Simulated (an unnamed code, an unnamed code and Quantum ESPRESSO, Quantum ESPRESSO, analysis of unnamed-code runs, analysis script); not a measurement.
# Do two programs agree on V_N (site 1) in Be3N2 (P6_3/mmc)? (unnamed code and Quantum ESPRESSO)

How far apart do two plane-wave programs put the levels and formation energies of V_N (site 1) in Be3N2 (P6_3/mmc)? Both take a cell of 120 host atoms with 1 N taken out.

Calculated with the unnamed code and Quantum ESPRESSO; two programs on one cell.

## 1. The structure

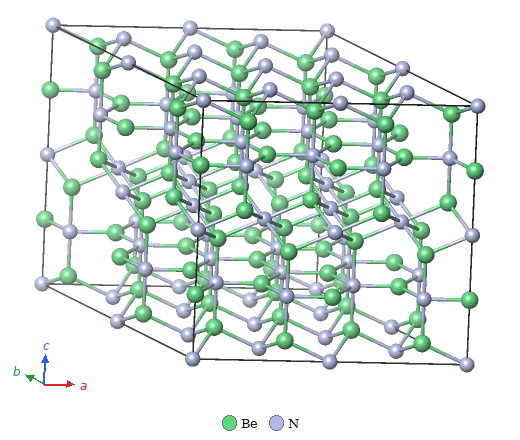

Start, viewed slightly off an axis; beryllium green, nitrogen light blue. Some periodic images of atoms are drawn too.

The cell holds 119 atoms: 72 Be and 47 N. Cell: a = 9.834 Å, b = 9.834 Å, c = 9.713 Å, α = 90.0°, β = 90.0°, γ = 120.0°. It derives from Be3N2 (space group P6_3/mmc). Nearest the centre at fractional (0.500, 0.500, 0.500): Be94 at 1.81 Å, Be95 at 1.81 Å, Be42 at 1.81 Å, Be70 at 1.81 Å, Be101 at 1.81 Å, Be6 at 1.81 Å, Be103 at 2.43 Å, Be106 at 2.43 Å.

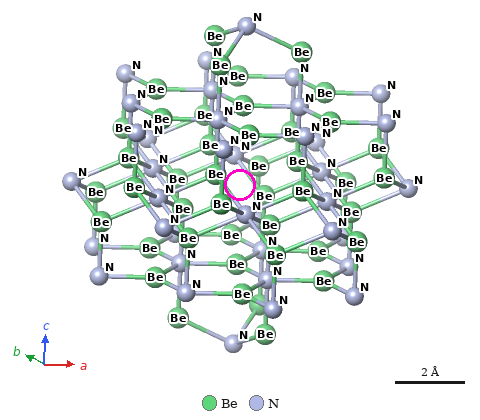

The atoms within 5 Å of the centre. A ring marks the centre wherever it is empty.

Screening for the image-charge correction: ε∞ = (4.54, 4.54, 5.47) along x, y and z, ε0 = (11.73, 11.73, 35.52) along x, y and z, from a response run on this crystal (DFPT, PBEsol, ph.x of Quantum ESPRESSO) at that run's own cell.

The cell's shortest repeat is 9.7 Å.

## 2. The unnamed code: the charge states

Each charge needs its own total energy at its own relaxed structure. The first state starts from small random displacements of the atoms near the defect, and the others from the structure of a charge already relaxed. A uniform background keeps charged cells neutral.

Method: plane-wave PAW DFT, PBEsol. One state in full; the table below says how the others differ.

File input.yaml:

```yaml
crystal:
  lattice:
    - [8.5162339377, 4.9168499564, 0.0]
    - [-8.5162339377, 4.9168499564, 0.0]
    - [0.0, 0.0, 9.7126053568]
  atoms:
    - { symbol: Be, position: [0.0, 0.3333333334, 0.0782303006] }
    - { symbol: Be, position: [0.1666666666, 0.1666666667, 0.0782303006] }
    - { symbol: Be, position: [0.3333333334, 0.0, 0.0782303006] }
    - { symbol: Be, position: [0.0, 0.1666666666, 0.5782303006] }
    - { symbol: Be, position: [0.1666666666, 0.0, 0.5782303006] }
    - { symbol: Be, position: [0.3381643766, 0.3349987834, 0.5754051942] }
    - { symbol: Be, position: [0.0, 0.1666666666, 0.9217696994] }
    - { symbol: Be, position: [0.1666666666, 0.0, 0.9217696994] }
    - { symbol: Be, position: [0.3333333334, 0.3333333333, 0.9217696994] }
    - { symbol: Be, position: [0.0, 0.3333333334, 0.4217696994] }
    - { symbol: Be, position: [0.168206483, 0.1647783373, 0.4259452188] }
    - { symbol: Be, position: [0.3333333334, 0.0, 0.4217696994] }
    - { symbol: Be, position: [0.0, 0.0, 0.25] }
    - { symbol: Be, position: [0.1666666666, 0.3333333334, 0.25] }
    - { symbol: Be, position: [0.3333333334, 0.1666666666, 0.25] }
    - { symbol: Be, position: [0.0, 0.0, 0.75] }
    - { symbol: Be, position: [0.1666666666, 0.3333333334, 0.75] }
    - { symbol: Be, position: [0.3333333334, 0.1666666666, 0.75] }
    - { symbol: "N", position: [0.0, 0.0, 0.0] }
    - { symbol: "N", position: [0.1666666666, 0.3333333334, 0.0] }
    - { symbol: "N", position: [0.3333333334, 0.1666666666, 0.0] }
    - { symbol: "N", position: [0.0, 0.0, 0.5] }
    - { symbol: "N", position: [0.162916433, 0.3285732691, 0.4973247849] }
    - { symbol: "N", position: [0.3321235224, 0.1685198923, 0.5043797361] }
    - { symbol: "N", position: [0.0, 0.3333333334, 0.25] }
    - { symbol: "N", position: [0.1666666666, 0.1666666667, 0.25] }
    - { symbol: "N", position: [0.3333333334, 0.0, 0.25] }
    - { symbol: "N", position: [0.0, 0.1666666666, 0.75] }
    - { symbol: "N", position: [0.1666666666, 0.0, 0.75] }
    - { symbol: "N", position: [0.337937068, 0.3359669412, 0.7468229025] }
    - { symbol: Be, position: [0.0, 0.8333333333, 0.0782303006] }
    - { symbol: Be, position: [0.1666666666, 0.6666666667, 0.0782303006] }
    - { symbol: Be, position: [0.3333333334, 0.5, 0.0782303006] }
    - { symbol: Be, position: [0.0, 0.6666666666, 0.5782303006] }
    - { symbol: Be, position: [0.1655418889, 0.4947653156, 0.5800053048] }
    - { symbol: Be, position: [0.3333333334, 0.8333333333, 0.5782303006] }
    - { symbol: Be, position: [0.0, 0.6666666666, 0.9217696994] }
    - { symbol: Be, position: [0.1666666666, 0.5, 0.9217696994] }
    - { symbol: Be, position: [0.3333333334, 0.8333333333, 0.9217696994] }
    - { symbol: Be, position: [0.0, 0.8333333333, 0.4217696994] }
    - { symbol: Be, position: [0.1666666666, 0.6666666667, 0.4217696994] }
    - { symbol: Be, position: [0.339012206, 0.5041287936, 0.4218258348] }
    - { symbol: Be, position: [0.0, 0.5, 0.25] }
    - { symbol: Be, position: [0.1666666666, 0.8333333333, 0.25] }
    - { symbol: Be, position: [0.3333333334, 0.6666666666, 0.25] }
    - { symbol: Be, position: [0.0, 0.5, 0.75] }
    - { symbol: Be, position: [0.1666666666, 0.8333333333, 0.75] }
    - { symbol: Be, position: [0.3333333334, 0.6666666666, 0.75] }
    - { symbol: "N", position: [0.0, 0.5, 0.0] }
    - { symbol: "N", position: [0.1666666666, 0.8333333333, 0.0] }
    - { symbol: "N", position: [0.3333333334, 0.6666666666, 0.0] }
    - { symbol: "N", position: [0.0, 0.5, 0.5] }
    - { symbol: "N", position: [0.1666666666, 0.8333333333, 0.5] }
    - { symbol: "N", position: [0.3310128254, 0.6631276461, 0.4959304823] }
    - { symbol: "N", position: [0.0, 0.8333333333, 0.25] }
    - { symbol: "N", position: [0.1666666666, 0.6666666667, 0.25] }
    - { symbol: "N", position: [0.3341680455, 0.4972908625, 0.24600682] }
    - { symbol: "N", position: [0.0, 0.6666666666, 0.75] }
    - { symbol: "N", position: [0.1666666666, 0.5, 0.75] }
    - { symbol: "N", position: [0.3333333334, 0.8333333333, 0.75] }
    - { symbol: Be, position: [0.5, 0.3333333334, 0.0782303006] }
    - { symbol: Be, position: [0.6666666666, 0.1666666667, 0.0782303006] }
    - { symbol: Be, position: [0.8333333333, 0.0, 0.0782303006] }
    - { symbol: Be, position: [0.5058326882, 0.1701511802, 0.5783530835] }
    - { symbol: Be, position: [0.6666666666, 0.0, 0.5782303006] }
    - { symbol: Be, position: [0.8333333333, 0.3333333333, 0.5782303006] }
    - { symbol: Be, position: [0.5, 0.1666666666, 0.9217696994] }
    - { symbol: Be, position: [0.6666666666, 0.0, 0.9217696994] }
    - { symbol: Be, position: [0.8333333333, 0.3333333333, 0.9217696994] }
    - { symbol: Be, position: [0.4941331892, 0.3302300382, 0.4216723347] }
    - { symbol: Be, position: [0.6666666666, 0.1666666667, 0.4217696994] }
    - { symbol: Be, position: [0.8333333333, 0.0, 0.4217696994] }
    - { symbol: Be, position: [0.5, 0.0, 0.25] }
    - { symbol: Be, position: [0.6666666666, 0.3333333334, 0.25] }
    - { symbol: Be, position: [0.8333333333, 0.1666666666, 0.25] }
    - { symbol: Be, position: [0.5, 0.0, 0.75] }
    - { symbol: Be, position: [0.6666666666, 0.3333333334, 0.75] }
    - { symbol: Be, position: [0.8333333333, 0.1666666666, 0.75] }
    - { symbol: "N", position: [0.5, 0.0, 0.0] }
    - { symbol: "N", position: [0.6666666666, 0.3333333334, 0.0] }
    - { symbol: "N", position: [0.8333333333, 0.1666666666, 0.0] }
    - { symbol: "N", position: [0.5, 0.0, 0.5] }
    - { symbol: "N", position: [0.6617287395, 0.3285256709, 0.4985342432] }
    - { symbol: "N", position: [0.8333333333, 0.1666666666, 0.5] }
    - { symbol: "N", position: [0.5009525514, 0.3387966157, 0.2494436394] }
    - { symbol: "N", position: [0.6666666666, 0.1666666667, 0.25] }
    - { symbol: "N", position: [0.8333333333, 0.0, 0.25] }
    - { symbol: "N", position: [0.5, 0.1666666666, 0.75] }
    - { symbol: "N", position: [0.6666666666, 0.0, 0.75] }
    - { symbol: "N", position: [0.8333333333, 0.3333333333, 0.75] }
    - { symbol: Be, position: [0.5, 0.8333333333, 0.0782303006] }
    - { symbol: Be, position: [0.6666666666, 0.6666666667, 0.0782303006] }
    - { symbol: Be, position: [0.8333333333, 0.5, 0.0782303006] }
    - { symbol: Be, position: [0.5040915296, 0.6651305674, 0.5789225657] }
    - { symbol: Be, position: [0.6629001653, 0.4960375919, 0.5815714316] }
    - { symbol: Be, position: [0.8360127309, 0.8321147858, 0.5744523291] }
    - { symbol: Be, position: [0.5, 0.6666666666, 0.9217696994] }
    - { symbol: Be, position: [0.6666666666, 0.5, 0.9217696994] }
    - { symbol: Be, position: [0.8333333333, 0.8333333333, 0.9217696994] }
    - { symbol: Be, position: [0.4992709743, 0.8341797253, 0.4168109001] }
    - { symbol: Be, position: [0.6625229162, 0.6616249028, 0.4197060346] }
    - { symbol: Be, position: [0.8355013753, 0.504766407, 0.4187717961] }
    - { symbol: Be, position: [0.5055357886, 0.5033920025, 0.25159427] }
    - { symbol: Be, position: [0.6666666666, 0.8333333333, 0.25] }
    - { symbol: Be, position: [0.8333333333, 0.6666666666, 0.25] }
    - { symbol: Be, position: [0.4965184903, 0.4944154345, 0.7514272382] }
    - { symbol: Be, position: [0.6666666666, 0.8333333333, 0.75] }
    - { symbol: Be, position: [0.8333333333, 0.6666666666, 0.75] }
    - { symbol: "N", position: [0.5, 0.5, 0.0] }
    - { symbol: "N", position: [0.6666666666, 0.8333333333, 0.0] }
    - { symbol: "N", position: [0.8333333333, 0.6666666666, 0.0] }
    - { symbol: "N", position: [0.6641969461, 0.8276384929, 0.4988077577] }
    - { symbol: "N", position: [0.8320975609, 0.666990995, 0.4950586185] }
    - { symbol: "N", position: [0.5, 0.8333333333, 0.25] }
    - { symbol: "N", position: [0.6687369355, 0.6663997969, 0.2546334077] }
    - { symbol: "N", position: [0.8333333333, 0.5, 0.25] }
    - { symbol: "N", position: [0.4946834876, 0.6622406797, 0.7512518875] }
    - { symbol: "N", position: [0.6620116821, 0.4998204192, 0.7477388788] }
    - { symbol: "N", position: [0.8333333333, 0.8333333333, 0.75] }
total_charge: 1
basis:
  ecutwfc: 420
  xc_grid: 2
hamiltonian:
  xc: pbesol
  pseudopotentials: { kind: paw, paw: { folder: soft_1 }, xc_functional: pbe }
kpoints:
  mp_grid: { grid: [1, 1, 1], shift: [0.25, 0.25, 0.25] }
scf:
  occupations: { method: fixed }
  max_iter: 100
output:
  forces: true
  eigenvalues: unsolved
  write_density: true
  write_potential: true
  volumetric_format: npy
relax:
  f_tol: 0.02
  max_steps: 70
```

Started as:

```console
> dft run input.yaml --threads 4 --pin off --max-ram 16015MiB --backend cpu --events-out ev --progress --plain --runs-dir out
```

Numbers of over 12 decimals in the logs are rounded to 6 here.

What it wrote:

```text
[... repeated set-up lines and file paths are left out, and long positions are rounded to six places ...]
settings of this run that can trade accuracy for cost: output.eigenvalues: unsolved. Do not mix this run's numbers with those of runs without the same settings; the input reference describes each key
The last accepted step is kept in <dir> (removed where the run ends without a failure and the disk answers)
Engine: dft, x86_64-unknown-linux-gnu
Pseudopotentials: kind: paw
Pseudopotential: Be, paw, valence charge 2, recommended cutoff 420 eV (normal), soft_1/Be.paw
Pseudopotential: N, paw, valence charge 5, recommended cutoff 420 eV (normal), soft_1/N.paw
Functional definition: PBEsol
  exchange = pbesol_x
  correlation = pbesol_c
Crystal: 119 atoms, lattice volume = 813.393 Å³
Basis set: ecut = 420 eV, 15933 PW (Γ), exchange–correlation on 144×144×144 points (8 copies of the dense FFT grid, shifted against one another)
[...]
- { symbol: Be, position: [0.166927, 0.166739, 0.076881] }
[...]
- { symbol: Be, position: [0.320227, 0.320036, 0.579871] }
[...]
- { symbol: N, position: [0.333878, 0.167545, 0.499681] }
[...]
- { symbol: Be, position: [0.320294, 0.499865, 0.419899] }
[...]
- { symbol: Be, position: [0.500066, 0.320127, 0.419901] }
[...]
- { symbol: Be, position: [0.499851, 0.679414, 0.579803] }
    - { symbol: Be, position: [0.679606, 0.499706, 0.579804] }
    [... 5 atoms left out ...]
    - { symbol: Be, position: [0.679739, 0.679583, 0.419829] }
    [... 1 atom left out ...]
    - { symbol: Be, position: [0.499961, 0.499782, 0.257481] }
    [... 2 atoms left out ...]
    - { symbol: Be, position: [0.499974, 0.499794, 0.742271] }
    [... 5 atoms left out ...]
    - { symbol: N, position: [0.666048, 0.832029, 0.500047] }
    [... 7 atoms left out ...]
settings of this run that can trade accuracy for cost: output.eigenvalues: unsolved. Do not mix this run's numbers with those of runs without the same settings; the input reference describes each key
[key lines of the parts left out:]
SCF converged after 5 iterations
Free energy (F): -24433.581843 eV
Fermi energy:    8.141567 eV
```

Wall time 38 s (4 threads of Intel Xeon Platinum 8559C (Emerald Rapids), shared host); peak memory 1.5 GiB.

The runs, on 4 threads of Intel Xeon Platinum 8559C (Emerald Rapids), shared host:

```csv
charge,moment held (μB),k-points,occupations,outcome,force calls,largest force component (eV/Å),time
+1,no spin,"one point at (¼, ¼, ¼)",fixed,converged,7,0.010,38 s
+3,no spin,"one point at (¼, ¼, ¼)",fixed,not converged,-,-,28 s
+3,no spin,"one point at (¼, ¼, ¼)",0.01 eV wide,converged,9,0.0068,55 s
+2,1,"one point at (¼, ¼, ¼)",fixed,converged,5,0.012,54 s
0,1,"one point at (¼, ¼, ¼)",fixed,converged,8,0.013,93 s
```

## 3. Quantum ESPRESSO: the charge states

Each charge needs its own total energy at its own relaxed structure. Quantum ESPRESSO starts from the structures that the unnamed code relaxed in the same cell. A uniform background keeps charged cells neutral.

Method: Quantum ESPRESSO plane-wave DFT, PBEsol, GBRV 1.5 PBEsol potentials. One state in full; the table below says how the others differ.

File pw.in:

```
&CONTROL
  calculation = 'relax'
  prefix = 'pwscf'
  outdir = './tmp'
  pseudo_dir = './pseudo'
  tprnfor = .true.
  disk_io = 'low'
  nstep = 70
  forc_conv_thr = 0.00078
  etot_conv_thr = 0.0001
/
&SYSTEM
  ibrav = 0
  nat = 119
  ntyp = 2
  ecutwfc = 40
  ecutrho = 324
  nbnd = 265
  occupations = 'fixed'
  tot_charge = 1
  nosym = .true.
/
&ELECTRONS
  conv_thr = 1d-07
  electron_maxstep = 100
  mixing_beta = 0.5
/
&IONS
  ion_dynamics = 'bfgs'
/
ATOMIC_SPECIES
Be     9.0122 be_pbesol_v1.4.uspp.F.UPF
N     14.0070 n_pbesol_v1.2.uspp.F.UPF
CELL_PARAMETERS angstrom
   8.5162338972    4.9168499798    0.0000000000
  -8.5162338972    4.9168499798    0.0000000000
   0.0000000000    0.0000000000    9.7126053568
ATOMIC_POSITIONS crystal
Be    -0.0002097186    0.3330258983    0.0776999682
Be     0.1669269622    0.1667387163    0.0768810582
[... 3 atom lines left out ...]
Be     0.3202274048    0.3200356735    0.5798708950
[... 35 atom lines left out ...]
Be     0.3202935448    0.4998647886    0.4198994545
[... 11 atom lines left out ...]
N      0.3339302975    0.6658146789    0.4998510614
[... 15 atom lines left out ...]
Be     0.5000664541    0.3201272836    0.4199007459
[... 12 atom lines left out ...]
N      0.6659974268    0.3337576468    0.4998750178
[... 10 atom lines left out ...]
Be     0.4998508154    0.6794143165    0.5798026421
Be     0.6796061402    0.4997057940    0.5798036576
[... 5 atom lines left out ...]
Be     0.6797390673    0.6795832319    0.4198286073
[... 1 atom line left out ...]
Be     0.4999607709    0.4997815007    0.2574807500
[... 2 atom lines left out ...]
Be     0.4999735563    0.4997941666    0.7422705204
[... 5 atom lines left out ...]
N      0.6660482527    0.8320292839    0.5000468526
N      0.8322011955    0.6658797833    0.5000202335
[... 5 atom lines left out ...]
N      0.8337132827    0.8335360842    0.7512456748
K_POINTS crystal
1
0.25 0.25 0.25 1.0
```

File pp_potential.in:

```
&INPUTPP
  prefix = 'pwscf'
  outdir = './tmp'
  filplot = 'potential.dat'
  plot_num = 11
/
&PLOT
  nfile = 1
  filepp(1) = 'potential.dat'
  iflag = 3
  output_format = 6
  fileout = 'potential.cube'
/
```

Started as:

```console
> OMP_NUM_THREADS=1 mpirun -n 4 pw.x -in pw.in > pw.out
> OMP_NUM_THREADS=1 mpirun -n 4 pp.x -in pp_potential.in > pp_potential.out
```

What it wrote:

```text
[shortened: banners, details of potentials and solvers, and blank lines are left out]
     one sub-group per band group will be used
     scalapack distributed-memory algorithm (size of sub-group:  2*  2 procs)
     bravais-lattice index     =            0
     lattice parameter (alat)  =      18.5830  a.u.
     unit-cell volume          =    5489.0461 (a.u.)^3
     number of atoms/cell      =          119
     number of atomic types    =            2
     number of electrons       =       522.00
     number of Kohn-Sham states=          265
     kinetic-energy cutoff     =      40.0000  Ry
     charge density cutoff     =     324.0000  Ry
     scf convergence threshold =      1.0E-07
     mixing beta               =       0.5000
     number of iterations used =            8  plain     mixing
     energy convergence thresh.=      1.0E-04
     force convergence thresh. =      7.8E-04
     Exchange-correlation= SLA  PW   PSX  PSC
                           (   1   4  10   8   0   0   0)
[...]
total energy              =   -2977.79029622 Ry
     estimated scf accuracy    <       0.00000065 Ry
     iteration # 12     ecut=    40.00 Ry     beta= 0.50
[...]
k = 0.0000 0.5000 0.2531 ( 23448 PWs)   bands (ev):
   -89.3563 -89.3562 -89.3382 -89.3381 -89.3358 -89.3357 -89.3261 -89.3250
[...]
highest occupied, lowest unoccupied level (ev):     8.5675   11.9663
!    total energy              =   -2977.79029640 Ry
     estimated scf accuracy    <       0.00000006 Ry
[...]
convergence has been achieved in  12 iterations
     Forces acting on atoms (cartesian axes, Ry/au):
     atom    1 type  1   force =     0.00003363   -0.00000032   -0.00026641
[...]
Total force =     0.003445     Total SCF correction =     0.000504
[...]
bfgs converged in   1 scf cycles and   0 bfgs steps
[...]
End of BFGS Geometry Optimization
     Final energy             =   -2977.7902964011 Ry
[...]
ATOMIC_POSITIONS (crystal)
Be              -0.0002097186        0.3330258983        0.0776999682
[...]
JOB DONE.
```

The runs, on 4 MPI ranks of Intel Xeon Platinum 8559C (Emerald Rapids), shared host:

```csv
charge,moment held (μB),k-points,occupations,outcome,force calls,largest force component (eV/Å)
+1,no spin,"one point at (¼, ¼, ¼)",fixed,converged,1,0.018
+3,no spin,"one point at (¼, ¼, ¼)",0.01 eV wide,converged,1,0.019
+2,1,"one point at (¼, ¼, ¼)",fixed,converged,2,0.010
0,1,"one point at (¼, ¼, ¼)",fixed,converged,2,0.016
```

## 4. Corrections

A charged cell interacts with its periodic copies and the background. The energy of a point charge, screened by the host's static dielectric constant, removes the leading part. The potential at far atoms (Gaussian weight of 0.7 Å), less the host's and less the model's, gives a shift, which enters times the charge. Each program has its own host run, band edges and elemental references.

unnamed code, by state, in eV:

```csv
charge,moment (μB),"energy over the host, electrons at the valence top",point-charge term,shift at far sites,its spread,correction
+1,0,381.182,0.119,-0.157,0.020,-0.038
+3,0,379.687,1.072,-0.270,0.059,0.261
+2,1,380.585,0.476,-0.211,0.037,0.054
0,1,384.449,0.000,-0.123,0.017,0.000
```

Quantum ESPRESSO, by state, in eV:

```csv
charge,moment (μB),"energy over the host, electrons at the valence top",point-charge term,shift at far sites,its spread,correction
+1,0,276.084,0.119,-0.155,0.019,-0.036
+3,0,274.623,1.072,-0.264,0.055,0.280
+2,1,275.505,0.476,-0.206,0.035,0.065
0,1,279.347,0.000,-0.123,0.017,0.000
```

## 5. Side by side

Gap and levels in eV, each from its own valence top; in brackets without the correction:

```csv
program,gap,(+3/+2),(+2/+1),(+1/0)
unnamed code,3.244,0.691 (0.899),0.505 (0.597),3.305 (3.267)
Quantum ESPRESSO,3.242,0.667 (0.882),0.478 (0.578),3.300 (3.264)
```

Formation energies in eV, Fermi level at the valence top, the exchanged atoms taken from or given to their elements:

```csv
charge,unnamed code,Quantum ESPRESSO,difference
+3,1.471,1.602,0.131
+2,2.163,2.268,0.105
+1,2.668,2.746,0.078
0,5.973,6.046,0.073
```

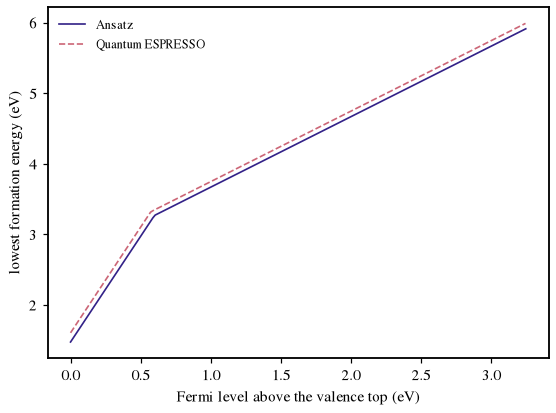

Lowest formation energy against the Fermi level, by program.

## 6. Outcome

- difference in the gap: 0.002 eV
- largest difference in a level: 0.027 eV
- largest difference in a formation energy: 0.131 eV

What this shows: The corrected levels differ by at most 0.027 eV, at (+2/+1), the gaps by 0.002 eV and the formation energies by 0.131 eV. The unnamed code gives (+3/+1) at 0.60 eV above the valence top, in a gap of 3.24 eV (charges 0 to +3 were run). Quantum ESPRESSO gives (+3/+1) at 0.57 eV above the valence top, in a gap of 3.24 eV (charges 0 to +3 were run). From the first structures the second relaxations gained under 0.001 eV. The remarks that follow take the numbers of the unnamed code. Of the steps between neighbouring charges, (+1/0) (3.30 eV) lies outside the gap. Where such a step puts a carrier into a host band, it costs more at these k-points than at the band edge (no band-filling term is applied), and its value means little; where the carrier stays bound, the too small gap or a large relaxation puts the step outside. The step into charge +2 lies higher than the step out of it, so by these energies that charge is never the lowest (negative-U order). The potential shift scatters over the far sites; times the charge that is up to 0.18 eV, a measure of how far the corrections hold. Under Be-rich conditions the lowest formation energy of the charges run is negative for Fermi levels from 0.00 to 0.44 eV. The elemental reference is the N2 molecule, taken at 0 K, with no correction of the binding and no zero-point energy. Core time for the states listed: 18 min with the unnamed code, the first from displaced ideal sites and the others chained to it, on shared hosts. Agreement tests the programs, not the model: both share the functional (unnamed code's PAW files were made with PBE), the cell, the sampling and the correction. Limits: one k-point off the zone centre stands for the whole zone; the host was not tested for a distortion of lower energy; PBEsol makes the gap too small and tends to spread out bound carriers.

[Logs are printed without paths, hosts, clocks, repeated set-up lines and the standing remarks that a program may print on its own settings, such as how far it seeks lower states.]

[Hosts, paths, dates, database ids (printed as entryN), source tags and the programs' standing remarks are cut or masked in the printed files.]

[Where a table of states has a column of steps, it counts the stored structures, which are thinned; the runs took as many ionic steps or more.]

[For some hosts the program warned that the k-mesh of the response run may be too coarse for force constants and the static dielectric constant; such warnings are not shown here.]

[This study's Quantum ESPRESSO runs used version 7.5.]
